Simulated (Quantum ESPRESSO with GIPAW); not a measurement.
# Cs₂NaGaF₆: ¹⁹F shift tensor and powder pattern

Cs₂NaGaF₆, cubic, space group Fm3̄m (No. 225). The magnetic shielding tensors come from a GIPAW calculation (PBEsol, Quantum ESPRESSO), after the atoms had been relaxed in the given cell. A straight line, fitted to 14 measured shifts of other solids with a scatter of 7.1 ppm, turns shielding into shift; the zero is CFCl₃. The plot shows what the F site would give in a powder that doesn't spin, from the shielding tensor alone; couplings to other nuclei are left out, and 0.64 ppm of broadening is added. The tensor is scaled by the slope of the line, as the shift is.

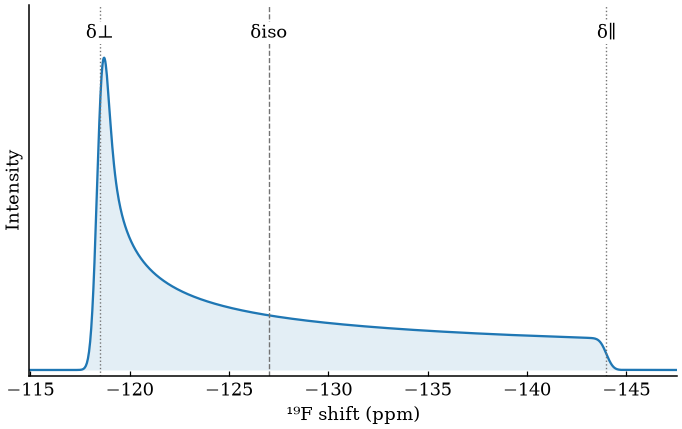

Each F atom has one Ga, one Na and four Cs at 1.93 to 3.14 Å. Two of the three principal shifts coincide, so the pattern has one high edge at δ⊥ = −118.5 ppm, where the field lies across the unique axis, and runs out at δ∥ = −144.0 ppm, where it lies along it. Far more crystallites have the axis across the field than along it, which is why the edge at δ⊥ is the high one. The span is 25.5 ppm and the skew 1.00. Fast spinning at the magic angle would gather all this into one line at the mean, −127.0 ppm. The most shielded direction (δ₃₃) points along the short bond to Ga. Whether Cs₂NaGaF₆ takes this structure at room conditions isn't tested here.

Measured cost of this study's runs, whether or not they are used above (PBEsol, Cs2NaGaF6, 10 atoms, k-mesh 3×3×3, cutoff 75 Ry), all on 4 MPI ranks of AMD EPYC 7R43 (Zen 3), shared host:

| program | run | wall time |
| --- | --- | --- |
| Quantum ESPRESSO's pw.x | SCF | 63 s |
| Quantum ESPRESSO's gipaw.x | NMR shieldings | 10 min |

Each time is that of one step. Some steps read the files of earlier runs, which need not all be listed here.

[This study's Quantum ESPRESSO runs used a patched development version (8.0dev).]
